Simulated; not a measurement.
# Relaxation around a Zn interstitial in ZnIn₂S₄

A Zn interstitial in ZnIn₂S₄, a crystal with space group Fd3̄m: charge state +2, in a supercell of 57 atoms. The atoms were relaxed with PBEsol.

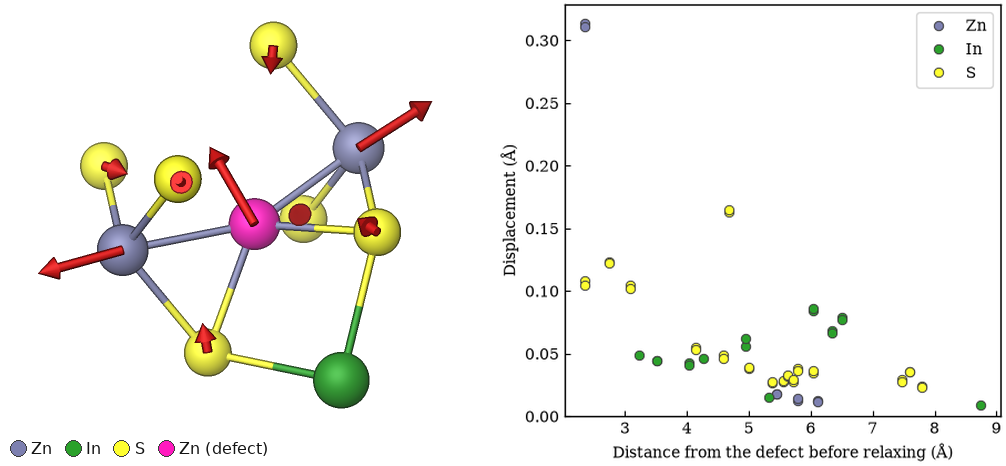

Left: the surroundings of the defect before relaxing, with arrows 5 times as long as the displacements. Right: how far each other atom moves.

The nearest neighbours of the Zn atom are two S and two Zn. Their distance from it grows from 2.35 to 2.54 Å on average. They don't all do so alike: afterwards they lie between 2.45 and 2.61 Å away. Four S from farther out come as near as that, 2.55–2.73 Å away. Zn itself leaves the site's centre by 0.33 Å. The largest displacement of another atom is 0.31 Å; beyond 5.3 Å, half the shortest distance between a defect and its periodic image, no atom moves by more than 0.09 Å.

Measured cost: 98 s on 4 threads of Arm Neoverse V2, shared host (relaxation of atoms, PBEsol, Zn9In16S32, 57 atoms, charge +2, k-mesh 1×1×1, cutoff 420 eV).
